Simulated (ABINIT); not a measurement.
## SnS (Pnma): G0W0 with ABINIT, start to end

How does a plane-wave GW calculation on SnS (Pnma) run from the first input to the gap?

Method: PBE and many-body steps on it, plane waves, in ABINIT 10.8.3.

**Experimental background.**

- Gap 1.16 eV: fundamental indirect gap E0 (VBM on Gamma-X to CBM on Gamma-Y); x-polarised optical absorption, Tauc plot; 20 K; bulk crystal (exfoliated Bridgman single crystal, intrinsic p-type) (“Linear dichroism of the optical properties of SnS and SnSe van der Waals crystals”, 2024, arxiv:2409.17412).

- Gap 1.3 eV: optical gap for polarisation along zigzag (a) direction, approximate; spectroscopic ellipsometry; 300 K; bulk crystal (single crystal, temperature-gradient growth) (“Anisotropic Behavior of Excitons in Single Crystal alpha-SnS”, 2020, arxiv:2007.03449).

- Gap 1.07 eV: experimental band gap of bulk SnS, quoted; ceramic (bulk SnS from earlier work) (quoted in “Enhanced Thermoelectric Performance of Tin(II) Sulfide Thin Films Prepared by Aerosol Assisted Chemical Vapor Deposition”, 2023, pmc:10131136).

- Gap 1.09 eV: fundamental indirect gap at room temperature; optical absorption; 300 K; bulk crystal (exfoliated Bridgman single crystal) (“Linear dichroism of the optical properties of SnS and SnSe van der Waals crystals”, 2024, arxiv:2409.17412).

- Gap 1.29 eV: direct gap from Tauc plot, p-type film, Tsub 333 C; UV-Vis-IR transmittance, Tauc plot; film (RF-sputtered Cl-containing p-type film without S plasma, 190 nm) on SiO2 glass (“n-type electrical conduction in SnS thin films”, 2021, arxiv:2107.05280).

This is a selection; 5 further reports are not listed.

## (1) The starting structure

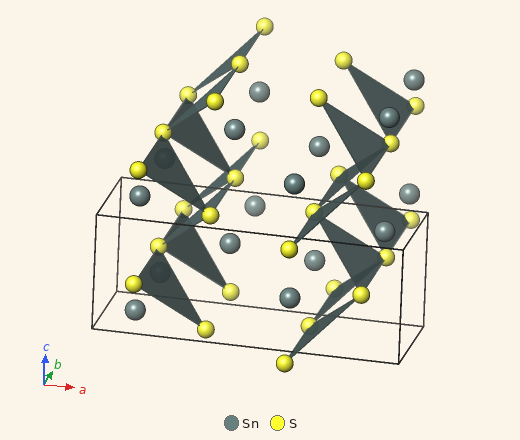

Start, viewed slightly off an axis; tin teal, sulfur yellow. 1×2×2 cells are drawn. Some periodic images of atoms are drawn too.

The cell and positions come from the Crystallography Open Database and are kept as given unless a step says otherwise.

## (2) Ground state

This step: ABINIT 10.8.3; DFT, PBE with spin-orbit coupling, plane waves, norm-conserving pseudopotentials.

The ground-state density comes first.

run.abi reads:

```
acell 3*1.0 Angstrom
rprim 
  11.200000000000 0.000000000000 0.000000000000
  0.000000000000 3.987000000000 0.000000000000
  0.000000000000 0.000000000000 4.334000000000
ntypat 2
znucl 50 16
natom 8
typat 1 1 1 1 2 2 2 2
xred 
  0.119400000000 0.250000000000 0.119800000000
  0.380600000000 0.750000000000 0.619800000000
  0.619400000000 0.250000000000 0.380200000000
  0.880600000000 0.750000000000 0.880200000000
  0.850800000000 0.250000000000 0.479300000000
  0.649200000000 0.750000000000 0.979300000000
  0.350800000000 0.250000000000 0.020700000000
  0.149200000000 0.750000000000 0.520700000000
pp_dirpath "pseudos"
pseudos "Sn.upf, S.upf"
ecut 38
nspinor 2
ngkpt 2 4 4
nshiftk 1
shiftk 0 0 0
kptopt 1
chksymbreak 0
nband 128
occopt 1
tolvrs 1e-08
nstep 60
prtwf 0
optforces 0
optstress 0
indata_prefix "in"
outdata_prefix "out"
tmpdata_prefix "tmp"
```

Launch:

```sh
$ OMP_NUM_THREADS=1 mpirun -n 4 abinit run.abi > log
```

Numbers of over 12 decimals in the logs are rounded to 6 here.

The log of the run:

```text
.Version 10.8.3 of ABINIT. v10.8.2 released Aug 2026.

 Symmetries : space group Pn m a (# 62); Bravais oP (primitive ortho.)
================================================================================
 Values of the parameters that define the memory need of the present run
     intxc =       0    ionmov =       0      iscf =       7    lmnmax =      17
     lnmax =      17     mgfft =     120  mpssoang =       5    mqgrid =    5874
     natom =       8  nloc_mem =       1    nspden =       1   nspinor =       2
    nsppol =       1      nsym =       8    n1xccc =    2501    ntypat =       2
    occopt =       1   xclevel =       2
-    mband =         128        mffmem =           1         mkmem =           5
       mpw =       14666          nfft =      259200          nkpt =          18
================================================================================
  Rough estimation (10% accuracy) of disk space for files :
================================================================================

--------------------------------------------------------------------------------
------------- Echo of variables that govern the present computation ------------
--------------------------------------------------------------------------------
 -outvars: echo values of preprocessed input variables --------
            acell      1.8897261259E+00  1.8897261259E+00  1.8897261259E+00 Bohr

      chksymbreak           0
             ecut      3.80000000E+01 Hartree
-          fftalg         312

              ixc     -101130
              kpt      0.00000000E+00  0.00000000E+00  0.00000000E+00
                       5.00000000E-01  0.00000000E+00  0.00000000E+00
                       0.00000000E+00  2.50000000E-01  0.00000000E+00
                       5.00000000E-01  2.50000000E-01  0.00000000E+00
                       0.00000000E+00  5.00000000E-01  0.00000000E+00
                       5.00000000E-01  5.00000000E-01  0.00000000E+00
                       0.00000000E+00  0.00000000E+00  2.50000000E-01
                       5.00000000E-01  0.00000000E+00  2.50000000E-01
                       0.00000000E+00  2.50000000E-01  2.50000000E-01
   [... 7 further rows ...]
                       0.00000000E+00  5.00000000E-01  5.00000000E-01
                       5.00000000E-01  5.00000000E-01  5.00000000E-01
         kptrlatt        2    0    0      0    4    0      0    0    4
          kptrlen      3.01373523E+01
P           mkmem           5
            natom           8
            nband         128
            ngfft         120      45      48
             nkpt          18
          nspinor           2
            nstep          60
             nsym           8
           ntypat           2
              occ      1.000000  1.000000  1.000000  1.000000  1.000000  1.000000
                       1.000000  1.000000  1.000000  1.000000  1.000000  1.000000
                       1.000000  1.000000  1.000000  1.000000  1.000000  1.000000
                       1.000000  1.000000  1.000000  1.000000  1.000000  1.000000
                       1.000000  1.000000  1.000000  1.000000  1.000000  1.000000
                       1.000000  1.000000  1.000000  1.000000  1.000000  1.000000
                       1.000000  1.000000  1.000000  1.000000  1.000000  1.000000
                       1.000000  1.000000  1.000000  1.000000  1.000000  1.000000
                       1.000000  1.000000  1.000000  1.000000  1.000000  1.000000
   [... 11 further rows ...]
                       0.000000  0.000000  0.000000  0.000000  0.000000  0.000000
                       0.000000  0.000000
        optforces           0
        optstress           0
            prtwf           0
            rprim      1.1200000000E+01  0.0000000000E+00  0.0000000000E+00
[...]
spgroup          62

           tolvrs      1.00000000E-08

             xred      1.1940000000E-01  2.5000000000E-01  1.1980000000E-01
[...]
znucl       50.00000   16.00000

================================================================================

 chkinp: Checking input parameters for consistency.

================================================================================
== DATASET  1 ==================================================================
-   mpi_nproc: 4, omp_nthreads: 1 (-1 if OMP is not activated)

--- !DatasetInfo
iteration_state: {dtset: 1, }
dimensions: {natom: 8, nkpt: 18, mband: 128, nsppol: 1, nspinor: 2, nspden: 1, mpw: 14666, }
cutoff_energies: {ecut:  38.0, pawecutdg:  -1.0, }
electrons: {nelect:   1.12000000E+02, charge:   0.00000000E+00, occopt:   1.00000000E+00, tsmear:   1.00000000E-02, }

 Real(R)+Recip(G) space primitive vectors, cartesian coordinates (Bohr,Bohr^-1):
 R(1)= 21.1649326  0.0000000  0.0000000  G(1)=  0.0472480  0.0000000  0.0000000
 R(2)=  0.0000000  7.5343381  0.0000000  G(2)=  0.0000000  0.1327257  0.0000000
 R(3)=  0.0000000  0.0000000  8.1900730  G(3)=  0.0000000  0.0000000  0.1220990
 Unit cell volume ucvol=  1.3060198E+03 bohr^3
 Angles (23,13,12)=  9.00000000E+01  9.00000000E+01  9.00000000E+01 degrees

 getcut: wavevector=  0.0000  0.0000  0.0000  ngfft= 120  45  48
         ecut(hartree)=     38.000   => boxcut(ratio)=   2.04318

--- Pseudopotential description ------------------------------------------------
[...]
================================================================================

--- !BeginCycle
iteration_state: {dtset: 1, }
solver: {iscf: 7, nstep: 60, nline: 4, wfoptalg: 0, }
tolerances: {tolvrs: 1.00E-08, }

     iter   Etot(hartree)      deltaE(h)  residm     vres2
 ETOT  1  -926.59267011050    -9.266E+02 3.202E-01 7.724E+02
 ETOT  2  -930.37268874836    -3.780E+00 3.872E-02 3.005E+02
 ETOT  3  -930.41205559140    -3.937E-02 1.316E-02 2.752E+00
 ETOT  4  -930.41230417089    -2.486E-04 3.347E-03 6.343E-01
 ETOT  5  -930.41237389958    -6.973E-05 2.087E-03 4.051E-02
 ETOT  6  -930.41238292640    -9.027E-06 1.765E-03 2.179E-03
 ETOT  7  -930.41238309570    -1.693E-07 7.020E-04 7.331E-05
 ETOT  8  -930.41238310120    -5.502E-09 6.571E-04 1.150E-06
 ETOT  9  -930.41238310133    -1.344E-10 2.616E-04 1.222E-07
 ETOT 10  -930.41238310135    -2.058E-11 4.912E-04 5.283E-09

 At SCF step   10       vres2   =  5.28E-09 < tolvrs=  1.00E-08 =>converged.

--- !ResultsGS
iteration_state: {dtset: 1, }
comment   : Summary of ground state results
lattice_vectors:
- [ 21.1649326,   0.0000000,   0.0000000, ]
- [  0.0000000,   7.5343381,   0.0000000, ]
- [  0.0000000,   0.0000000,   8.1900730, ]
lattice_lengths: [  21.16493,    7.53434,    8.19007, ]
lattice_angles: [ 90.000,  90.000,  90.000, ] # degrees, (23, 13, 12)
lattice_volume:   1.3060198E+03
convergence: {deltae: -2.058E-11, res2:  5.283E-09, residm:  4.912E-04, diffor:  0.000E+00, }
etotal    :  -9.30412383E+02
entropy   :   0.00000000E+00
fermie    :   2.37667803E-01
cartesian_stress_tensor: null
pressure_GPa: null
xred      :
- [  1.1940E-01,   2.5000E-01,   1.1980E-01, Sn]
- [  3.8060E-01,   7.5000E-01,   6.1980E-01, Sn]
- [  6.1940E-01,   2.5000E-01,   3.8020E-01, Sn]
- [  8.8060E-01,   7.5000E-01,   8.8020E-01, Sn]
- [  8.5080E-01,   2.5000E-01,   4.7930E-01,  S]
- [  6.4920E-01,   7.5000E-01,   9.7930E-01,  S]
- [  3.5080E-01,   2.5000E-01,   2.0700E-02,  S]
- [  1.4920E-01,   7.5000E-01,   5.2070E-01,  S]
cartesian_forces: null
force_length_stats: {min: null, max: null, mean: null, }

 Integrated electronic density in atomic spheres:
 ------------------------------------------------
 Atom  Sphere_radius  Integrated_density
[...]
================================================================================

 ----iterations are completed or convergence reached----

 Mean square residual over all n,k,spin=   49.469E-08; max=  49.123E-05
 reduced coordinates (array xred) for    8 atoms
[...]
0.880600000000      0.750000000000      0.880200000000
       0.850800000000      0.250000000000      0.479300000000
       0.649200000000      0.750000000000      0.979300000000
       0.350800000000      0.250000000000      0.020700000000
       0.149200000000      0.750000000000      0.520700000000
 rms dE/dt=  0.0000E+00; max dE/dt=  0.0000E+00; dE/dt below (all hartree)
    1       0.000000000000      0.000000000000      0.000000000000
    2       0.000000000000      0.000000000000      0.000000000000
    3       0.000000000000      0.000000000000      0.000000000000
    4       0.000000000000      0.000000000000      0.000000000000
    5       0.000000000000      0.000000000000      0.000000000000
    6       0.000000000000      0.000000000000      0.000000000000
    7       0.000000000000      0.000000000000      0.000000000000
    8       0.000000000000      0.000000000000      0.000000000000

 cartesian coordinates (angstrom) at end:
[...]
4      9.862720     2.990250     3.814787
    5      9.528960     0.996750     2.077286
    6      7.271040     2.990250     4.244286
    7      3.928960     0.996750     0.089714
    8      1.671040     2.990250     2.256714
 length scales=  1.889726125908  1.889726125908  1.889726125908 bohr
              =  1.000000000000  1.000000000000  1.000000000000 angstroms
 prteigrs : about to open file out_EIG
 Fermi (or HOMO) energy (hartree) =   0.23767   Average Vxc (hartree)=  -0.37084
 Eigenvalues (hartree) for nkpt=  18  k points:
 kpt#   1, nband=128, wtk=  0.03125, kpt=  0.0000  0.0000  0.0000 (reduced coord)
  -4.50944   -4.50944   -4.50944   -4.50944   -4.50943   -4.50943   -4.50943   -4.50943
  -3.07799   -3.07799   -3.07799   -3.07799   -3.07799   -3.07799   -3.07799   -3.07799
  -2.80039   -2.80039   -2.80038   -2.80038   -2.80038   -2.80038   -2.80038   -2.80038
  -2.79923   -2.79923   -2.79923   -2.79923   -2.79922   -2.79922   -2.79921   -2.79921
  -0.56410   -0.56410   -0.56401   -0.56401   -0.56395   -0.56395   -0.56385   -0.56385
  -0.56297   -0.56297   -0.56287   -0.56287   -0.56256   -0.56256   -0.56240   -0.56240
  -0.52654   -0.52654   -0.52633   -0.52633   -0.52627   -0.52627   -0.52614   -0.52614
  -0.52565   -0.52565   -0.52551   -0.52551   -0.52524   -0.52524   -0.52487   -0.52487
  -0.52458   -0.52458   -0.52448   -0.52448   -0.52406   -0.52406   -0.52370   -0.52370
  -0.26993   -0.26993   -0.25811   -0.25811   -0.22364   -0.22364   -0.20547   -0.20547
  -0.02662   -0.02662    0.01316    0.01316    0.03495    0.03495    0.06706    0.06706
   0.06793    0.06793    0.10466    0.10466    0.11030    0.11030    0.11192    0.11192
   0.12206    0.12206    0.12435    0.12435    0.14976    0.14976    0.16114    0.16114
   0.16892    0.16892    0.19564    0.19564    0.21012    0.21012    0.21983    0.21983
   0.27313    0.27313    0.34669    0.34669    0.34746    0.34746    0.35146    0.35146
   0.36065    0.36065    0.37717    0.37717    0.39059    0.39059    0.42012    0.42114
 prteigrs : prtvol=0 or 1, do not print more k-points.

--- !EnergyTerms
iteration_state     : {dtset: 1, }
comment             : Components of total free energy in Hartree
kinetic             :  3.23123542347117E+02
hartree             :  3.23914975840836E+02
xc                  : -1.20707597319144E+02
Ewald energy        : -4.84491846289142E+02
psp_core            :  1.24672859389036E+01
local_psp           : -9.66922603330159E+02
non_local_psp       : -1.77961402897646E+01
total_energy        : -9.30412383101353E+02
total_energy_eV     : -2.53178107246146E+04
band_energy         : -1.25533653728847E+02

== END DATASET(S) ==============================================================
================================================================================

 -outvars: echo values of variables after computation  --------
           etotal     -9.3041238310E+02
            nband         128
             nkpt          18
          spgroup          62
 [... the other variables as echoed above ...]

 Calculation completed.
```

The job ended after 24 min (4 MPI ranks of Arm Neoverse V2, shared host; peak memory 1.6 GiB; 1.6 h of CPU time).

Numbers from this step:

```yaml
total_energy: -25317.8107 eV
gap: 0.9649 eV
k_of_the_valence_top: 0.5, 0, 0.5
k_of_the_conduction_bottom: 0, 0, 0
least_direct_gap: 1.355 eV
```

The gap is indirect, with the least direct gap 0.39 eV higher.

(Continued in part 2 of 3.)

[Paths, hosts, dates, memory and timing lines, banners, echoed tables and standing remarks are left out of the program output.]

[Logs are printed without paths, hosts, clocks, repeated set-up lines and the standing remarks that a program may print on its own settings, such as how far it seeks lower states.]

[Runs of the session that timed out or met a known fault of the program may be left out.]

[Hosts, paths, dates, database ids (printed as entryN), source tags and the programs' standing remarks are cut or masked in the printed files.]

[G0W0 gaps are taken among the corrected bands and points alone; a level outside them can change the order at an edge.]

[Where the unnamed code stands beside ABINIT at settings called matched, ABINIT's density can come from a denser mesh and the files from another edition; pairs whose starting gaps differed by over 0.03 eV were left out, so agreement reads better than it is.]
